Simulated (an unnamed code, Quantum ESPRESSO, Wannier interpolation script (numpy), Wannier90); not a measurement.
# VS2: intrinsic Hall effects, part 2 of 3

How large a transverse current does the Berry curvature of VS2 drive, and how does it follow the filling?

Quantum ESPRESSO and Wannier90; PBE, plane waves, spinors with spin–orbit coupling; Wannier interpolation.

So far. Step 2 (The state with spin–orbit coupling): The largest moment ends at 0.69 μB, far under the largest typed one. Step 6 (A changed input): The number of functions must equal the number of projections that were written, unless a subset of them is selected.

**7. Wannier90**

Level of this step: PBE plane-wave DFT on spinors with spin-orbit coupling, PseudoDojo norm-conserving fully relativistic potentials; Wannier functions (Wannier90).

Wannier90 first disentangles the subspace, then fixes the gauge.

w.win reads:

```
num_wann = 28
num_bands = 44
exclude_bands = 1-8
dis_win_max = 19.97
dis_froz_max = 10.9
dis_num_iter = 200
dis_conv_tol = 1e-7
dis_mix_ratio = 0.8
num_iter = 200
conv_tol = 1e-6
conv_window = 4
num_print_cycles = 50
guiding_centres = true
spinors = true
spn_formatted = true
write_u_matrices = true
begin projections
f=0.000000,0.000000,0.000000:s;d
f=0.743907,0.743907,0.743907:s;p
f=0.256093,0.256093,0.256093:s;p
end projections
begin unit_cell_cart
ang
 1.63427494 0.94354908 6.14134212
 -1.63427494 0.94354908 6.14134212
 0.00000000 -1.88709815 6.14134212
end unit_cell_cart
begin atoms_frac
V 0.00000000 0.00000000 0.00000000
S 0.74390663 0.74390663 0.74390663
S 0.25609337 0.25609337 0.25609337
end atoms_frac
mp_grid = 5 5 5
begin kpoints
 0.0000000000 0.0000000000 0.0000000000
 0.0000000000 0.0000000000 0.2000000000
 0.0000000000 0.0000000000 0.4000000000
 ... (the rest of the uniform mesh)
end kpoints
```

Run with:

```
$ OMP_NUM_THREADS=1 mpirun -n 4 wannier90.x w > wannier90.out
```

The program printed:

```text
[excerpt: banners, tables of k-points and intermediate centres left out]
                                    SYSTEM
                                    ------
                              Lattice Vectors (Ang)
                    a_1     1.634275   0.943549   6.141342
                    a_2    -1.634275   0.943549   6.141342
                    a_3     0.000000  -1.887098   6.141342
                   Unit Cell Volume:      56.82038  (Ang^3)
                        Reciprocal-Space Vectors (Ang^-1)
                    b_1     1.922316   1.109850   0.341032
                    b_2    -1.922316   1.109850   0.341032
                    b_3     0.000000  -2.219699   0.341032
 *----------------------------------------------------------------------------*
 |   Site       Fractional Coordinate          Cartesian Coordinate (Ang)     |
 +----------------------------------------------------------------------------+
 | v    1   0.00000   0.00000   0.00000   |    0.00000   0.00000   0.00000    |
 | s    1   0.74391   0.74391   0.74391   |   -0.00000   0.00000  13.70576    |
 | s    2   0.25609   0.25609   0.25609   |   -0.00000   0.00000   4.71827    |
 *----------------------------------------------------------------------------*
                                ------------
                                K-POINT GRID
                                ------------
             Grid size =  5 x  5 x  5      Total points =  125
 *---------------------------------- MAIN ------------------------------------*
 |  Number of Wannier Functions               :                28             |
 |  Number of Objective Wannier Functions     :                28             |
[... cut ...]
[... further iterations ...]
    100    -0.111E-01     0.1120558533       37.8103002193       4.78  <-- CONV
    150    -0.152E-03     0.0171103766       37.7243854089       6.27  <-- CONV
    200    -0.301E-03     0.0179960105       37.7119782079       7.76  <-- CONV
 Final State
  WF centre and spread    1  (  0.000000, -0.000000,  0.000000 )     4.29129033
  WF centre and spread    2  ( -0.000000, -0.000000, -0.000000 )     4.47107260
  WF centre and spread    3  ( -0.000000,  0.000000,  0.000000 )     0.89327426
  WF centre and spread    4  (  0.000000,  0.000000, -0.000000 )     0.96470961
  WF centre and spread    5  (  0.000000, -0.000000, -0.000000 )     0.88019782
  WF centre and spread    6  ( -0.000000,  0.000000, -0.000000 )     0.93710484
  WF centre and spread    7  ( -0.000000, -0.000000,  0.000000 )     0.88053841
  WF centre and spread    8  (  0.000000, -0.000000,  0.000000 )     0.93385564
  WF centre and spread    9  ( -0.000000, -0.000000, -0.000000 )     0.89173452
  WF centre and spread   10  (  0.000000,  0.000000,  0.000000 )     0.93783450
  WF centre and spread   11  (  0.000000, -0.000000, -0.000000 )     0.89498118
  WF centre and spread   12  ( -0.000000, -0.000000,  0.000000 )     0.93227724
  WF centre and spread   13  ( -0.000006,  0.447667, 13.983164 )     1.10608175
  WF centre and spread   14  (  0.000008,  0.353816, 13.325516 )     1.14642259
  WF centre and spread   15  ( -0.000003,  0.017293, 13.163627 )     1.18673712
  WF centre and spread   16  (  0.000010,  0.137669, 14.206407 )     1.08282567
  WF centre and spread   17  (  0.000013,  0.016494, 13.698088 )     1.58447176
  WF centre and spread   18  ( -0.000025,  0.015137, 13.705337 )     1.56049647
  WF centre and spread   19  ( -0.000003, -0.484353, 13.941663 )     1.10844475
  WF centre and spread   20  (  0.000006, -0.507715, 13.568173 )     1.12607353
  WF centre and spread   21  ( -0.000007, -0.447667,  4.440862 )     1.10608174
  WF centre and spread   22  (  0.000007, -0.353816,  5.098510 )     1.14642258
  WF centre and spread   23  ( -0.000004, -0.017293,  5.260400 )     1.18673712
  WF centre and spread   24  (  0.000009, -0.137669,  4.217619 )     1.08282566
  WF centre and spread   25  (  0.000015, -0.016494,  4.725939 )     1.58447175
  WF centre and spread   26  ( -0.000023, -0.015137,  4.718689 )     1.56049648
  WF centre and spread   27  ( -0.000004,  0.484353,  4.482363 )     1.10844475
  WF centre and spread   28  (  0.000005,  0.507715,  4.855853 )     1.12607354
  Sum of centres and spreads ( -0.000001, -0.000000,147.392211 )    37.71197821
         Spreads (Ang^2)       Omega I      =    31.731983475
        ================       Omega D      =     0.024006954
                               Omega OD     =     5.955987779
    Final Spread (Ang^2)       Omega Total  =    37.711978208
 Writing checkpoint file w.chk... done
 *---------------------------------------------------------------------------*
 |                               PLOTTING                                    |
 *---------------------------------------------------------------------------*
 *===========================================================================*
 *===========================================================================*
 All done: wannier90 exiting
```

Numbers from this step:

```
gauge-invariant spread : 31.73 Å²
diagonal spread        : 0.02401 Å²
off-diagonal spread    : 5.956 Å²
total spread           : 37.71 Å²
```

**8. Check of the interpolation**

Before any sum the model is held against the path.

w.win reads:

```
(the same file with)
geninterp = true
```

Run with:

```
$ OMP_NUM_THREADS=1 postw90.x w > geninterp.out
```

The program printed:

```text
[excerpt: banners, tables of k-points and intermediate centres left out]
                                    SYSTEM
                                    ------
                              Lattice Vectors (Ang)
                    a_1     1.634275   0.943549   6.141342
                    a_2    -1.634275   0.943549   6.141342
                    a_3     0.000000  -1.887098   6.141342
                   Unit Cell Volume:      56.82038  (Ang^3)
                        Reciprocal-Space Vectors (Ang^-1)
                    b_1     1.922316   1.109850   0.341032
                    b_2    -1.922316   1.109850   0.341032
                    b_3     0.000000  -2.219699   0.341032
 *----------------------------------------------------------------------------*
 |   Site       Fractional Coordinate          Cartesian Coordinate (Ang)     |
 +----------------------------------------------------------------------------+
 | v    1   0.00000   0.00000   0.00000   |    0.00000   0.00000   0.00000    |
 | s    1   0.74391   0.74391   0.74391   |   -0.00000   0.00000  13.70576    |
 | s    2   0.25609   0.25609   0.25609   |   -0.00000   0.00000   4.71827    |
 *----------------------------------------------------------------------------*
 *-------------------------------- POSTW90 -----------------------------------*
 |  Number of Wannier Functions               :                28             |
 |  Number of electrons per state             :                 1             |
 |  Scissor shift applied to conduction bands :             0.000             |
 |  Number of valence bands                   :       not defined             |
 |  Fermi energy (eV)                         :             0.000             |
 |  Output verbosity (1=low, 5=high)          :                 1             |
[... cut ...]
 *----------------------------------------------------------------------------*
 *----------------------------------------------------------------------------*
 *------------------------Generic Band Interpolation--------------------------*
 |  Compute Properties at given k-points      :                 T             |
 |  Calculate band gradients                  :                 F             |
 |  Write data into a single file             :                 T             |
 *----------------------------------------------------------------------------*
 *---------------------------------- K-MESH ----------------------------------*
 +----------------------------------------------------------------------------+
 |                    Distance to Nearest-Neighbour Shells                    |
 |                    ------------------------------------                    |
 |          Shell             Distance (Ang^-1)          Multiplicity         |
 |          -----             -----------------          ------------         |
 +----------------------------------------------------------------------------+
 | The b-vectors are chosen automatically                                     |
 | The following shells are used:                       1,  3                 |
 +----------------------------------------------------------------------------+
 |                        Shell   # Nearest-Neighbours                        |
 |                        -----   --------------------                        |
 |                          1               2                                 |
 |                          2               6                                 |
 +----------------------------------------------------------------------------+
 | Completeness relation is fully satisfied [Eq. (B1), PRB 56, 12847 (1997)]  |
 +----------------------------------------------------------------------------+
 |                  b_k Vectors (Ang^-1) and Weights (Ang^2)                  |
 |                  ----------------------------------------                  |
 |            No.         b_k(x)      b_k(y)      b_k(z)        w_b           |
 |            ---        --------------------------------     --------        |
 +----------------------------------------------------------------------------+
 |                           b_k Directions (Ang^-1)                          |
 |                           -----------------------                          |
 |            No.           x           y           z                         |
 |            ---        --------------------------------                     |
 +----------------------------------------------------------------------------+
 Reading restart information from file w.chk :
 written on   at 22:16:47 ... done
 *---------------------------------------------------------------------------*
 |                      Generic Band Interpolation routines                  |
 *---------------------------------------------------------------------------*
 |                                All done.                                  |
 *---------------------------------------------------------------------------*
 *===========================================================================*
 *===========================================================================*
 All done: postw90 exiting
```

Wannier model against the run's bands. Electronic bands along the path, in eV, zero at the Fermi level; # counts the bands kept:

| point | #9 | #10 | #11 | #12 | #13 | #14 | #15 | #16 |
| --- | --- | --- | --- | --- | --- | --- | --- | --- |
| Γ | -0.68 | -0.67 | -0.27 | 0.05 | 0.13 | 0.14 | 0.20 | 0.20 |
| T | -0.67 | -0.67 | -0.02 | 0.06 | 0.07 | 0.15 | 0.20 | 0.20 |
| H2 | -2.90 | -2.76 | -2.74 | -2.62 | 0.15 | 0.47 | 0.55 | 1.02 |
| H0 | -2.89 | -2.76 | -2.74 | -2.64 | 0.15 | 0.47 | 0.55 | 1.02 |
| L | -2.48 | -2.44 | -1.48 | -1.44 | -0.91 | -0.19 | 0.28 | 0.81 |
| Γ | -0.68 | -0.67 | -0.27 | 0.05 | 0.13 | 0.14 | 0.20 | 0.20 |

The same for DFT:

| point | #9 | #10 | #11 | #12 | #13 | #14 | #15 | #16 |
| --- | --- | --- | --- | --- | --- | --- | --- | --- |
| Γ | -0.68 | -0.67 | -0.27 | 0.05 | 0.13 | 0.14 | 0.20 | 0.20 |
| T | -0.67 | -0.67 | -0.02 | 0.06 | 0.07 | 0.15 | 0.20 | 0.20 |
| H2 | -2.88 | -2.76 | -2.70 | -2.62 | 0.15 | 0.45 | 0.54 | 1.02 |
| H0 | -2.88 | -2.76 | -2.70 | -2.62 | 0.15 | 0.45 | 0.54 | 1.02 |
| L | -2.44 | -2.41 | -1.49 | -1.44 | -0.91 | -0.20 | 0.28 | 0.82 |
| Γ | -0.68 | -0.67 | -0.27 | 0.05 | 0.13 | 0.14 | 0.20 | 0.20 |

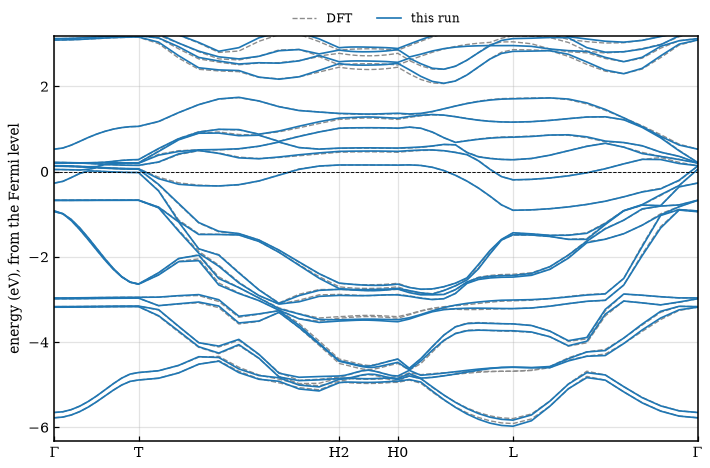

Electronic bands along the path; dashed: DFT.

This step gave:

| Property | Result |
| --- | --- |
| miss along the path near the Fermi energy, r.m.s. | 0.01 eV |
| miss along the path near the Fermi energy, largest | 0.0459 eV |

**9. Hall conductivity by postw90**

postw90 sums the same curvature point by point at zero temperature, here on a coarse mesh as a check of size and sign.

w.win reads:

```
(the same file with)
berry = true
berry_task = ahc
berry_kmesh = 20 20 20
fermi_energy_min = 6.9008
fermi_energy_max = 8.9008
fermi_energy_step = 0.1
```

Run with:

```
$ OMP_NUM_THREADS=1 mpirun -n 4 postw90.x w > ahc.out
```

The program printed:

```text
[excerpt: banners, tables of k-points and intermediate centres left out]
                                    SYSTEM
                                    ------
                              Lattice Vectors (Ang)
                    a_1     1.634275   0.943549   6.141342
                    a_2    -1.634275   0.943549   6.141342
                    a_3     0.000000  -1.887098   6.141342
                   Unit Cell Volume:      56.82038  (Ang^3)
                        Reciprocal-Space Vectors (Ang^-1)
                    b_1     1.922316   1.109850   0.341032
                    b_2    -1.922316   1.109850   0.341032
                    b_3     0.000000  -2.219699   0.341032
 *----------------------------------------------------------------------------*
 |   Site       Fractional Coordinate          Cartesian Coordinate (Ang)     |
 +----------------------------------------------------------------------------+
 | v    1   0.00000   0.00000   0.00000   |    0.00000   0.00000   0.00000    |
 | s    1   0.74391   0.74391   0.74391   |   -0.00000   0.00000  13.70576    |
 | s    2   0.25609   0.25609   0.25609   |   -0.00000   0.00000   4.71827    |
 *----------------------------------------------------------------------------*
 *-------------------------------- POSTW90 -----------------------------------*
 |  Number of Wannier Functions               :                28             |
 |  Number of electrons per state             :                 1             |
 |  Scissor shift applied to conduction bands :             0.000             |
 |  Number of valence bands                   :       not defined             |
 |  Fermi energy     :      21 steps from    6.901 to    8.901 eV             |
 |  Output verbosity (1=low, 5=high)          :                 1             |
[... cut ...]
 ==========     0.3016     0.0848   -97.8399
 Fermi energy (ev):    7.9008
  Points triggering refinement:    7( 0.09%)
 AHC (S/cm)       x          y          z
 ==========    -0.0133     0.4722  -246.8483
 Fermi energy (ev):    8.0008
  Points triggering refinement:   18( 0.23%)
 AHC (S/cm)       x          y          z
 ==========    -0.1856    -0.4130    10.3960
 Fermi energy (ev):    8.1008
  Points triggering refinement:   19( 0.24%)
 AHC (S/cm)       x          y          z
 ==========    -0.0626     0.2625   902.4584
 Fermi energy (ev):    8.2008
  Points triggering refinement:    2( 0.03%)
 AHC (S/cm)       x          y          z
 ==========    -0.4434     4.5730  -134.8307
 Fermi energy (ev):    8.3008
  Points triggering refinement:   49( 0.61%)
 AHC (S/cm)       x          y          z
 ==========     0.8884    80.7601  -373.1006
 Fermi energy (ev):    8.4008
  Points triggering refinement:   36( 0.45%)
 AHC (S/cm)       x          y          z
 ==========    -0.1940    10.6503   772.8936
 Fermi energy (ev):    8.5008
  Points triggering refinement:   31( 0.39%)
 AHC (S/cm)       x          y          z
 ==========    11.8957    33.1839   230.0588
 Fermi energy (ev):    8.6008
  Points triggering refinement:    0( 0.00%)
 AHC (S/cm)       x          y          z
 ==========    -0.3047    -2.5961    76.2774
 Fermi energy (ev):    8.7008
  Points triggering refinement:   12( 0.15%)
 AHC (S/cm)       x          y          z
 ==========     0.3093    -0.1197  -150.2861
 Fermi energy (ev):    8.8008
  Points triggering refinement:    0( 0.00%)
 AHC (S/cm)       x          y          z
 ==========     0.0070     0.6409    -6.8138
 Fermi energy (ev):    8.9008
  Points triggering refinement:    0( 0.00%)
 AHC (S/cm)       x          y          z
 ==========    -0.0244     3.7611    -3.2279
 *===========================================================================*
 *===========================================================================*
 All done: postw90 exiting
```

T = 0 K, mesh [20, 20, 20]. The anomalous Hall conductivity by shift of the Fermi energy, zero at the Fermi energy typed for the model:

| shift of the Fermi energy (eV) | yz (S/cm) | zx (S/cm) | xy (S/cm) |
| --- | --- | --- | --- |
| -1.000 | 0.1 | -8.3 | -80.9 |
| -0.900 | -0.9 | 10.8 | 144 |
| -0.800 | -0.3 | 75.2 | 22.9 |
| -0.700 | 0 | 0.4 | 108 |
| -0.600 | 0 | 0.5 | 99.8 |
| -0.500 | 0 | -0.1 | -10.3 |
| -0.400 | 0 | -1 | 28.8 |
| -0.300 | 0 | -2.2 | 314 |
| -0.200 | 0 | 0 | -113 |
| -0.100 | 0.3 | 0.1 | -97.8 |
| 0.000 | 0 | 0.5 | -247 |
| 0.100 | -0.2 | -0.4 | 10.4 |
| 0.200 | -0.1 | 0.3 | 902 |
| 0.300 | -0.4 | 4.6 | -135 |
| 0.400 | 0.9 | 80.8 | -373 |
| 0.500 | -0.2 | 10.7 | 773 |
| 0.600 | 11.9 | 33.2 | 230 |
| 0.700 | -0.3 | -2.6 | 76.3 |
| 0.800 | 0.3 | -0.1 | -150 |
| 0.900 | 0 | 0.6 | -6.8 |
| 1.000 | 0 | 3.8 | -3.2 |

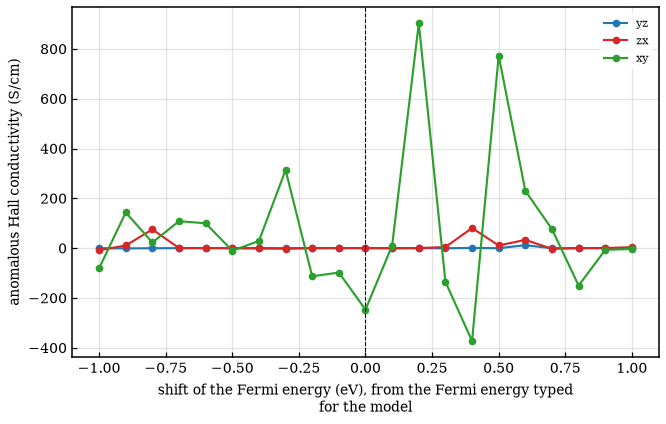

Anomalous Hall conductivity, plotted against shift of the Fermi energy.

The scan is centred on the Fermi energy typed for the model. At zero temperature and on this coarse mesh it is a rough check: at zero shift it gives (0, 0, -247) S/cm, and the dense sum at 300 K, made further on, gives (0, 0, -108) at a Fermi energy moved by -41 meV. The two lie far apart, so the check confirms nothing.

(Continued in part 3 of 3.)

[Logs and program files are shortened in this print: banners, set-up blocks, solver, clock and traceback lines can be left out without a mark of their own.]

[Logs are printed without paths, hosts, clocks, repeated set-up lines and the standing remarks that a program may print on its own settings, such as how far it seeks lower states.]

[Hosts, paths, dates, database ids (printed as entryN), source tags and the programs' standing remarks are cut or masked in the printed files.]

[Where a cell is said to come from a database of computed structures, the database is the Materials Project.]

[Lattice constants of own cells that a recipe calls measured were typed without a cited source.]

[This study's Quantum ESPRESSO runs used version 7.5.]
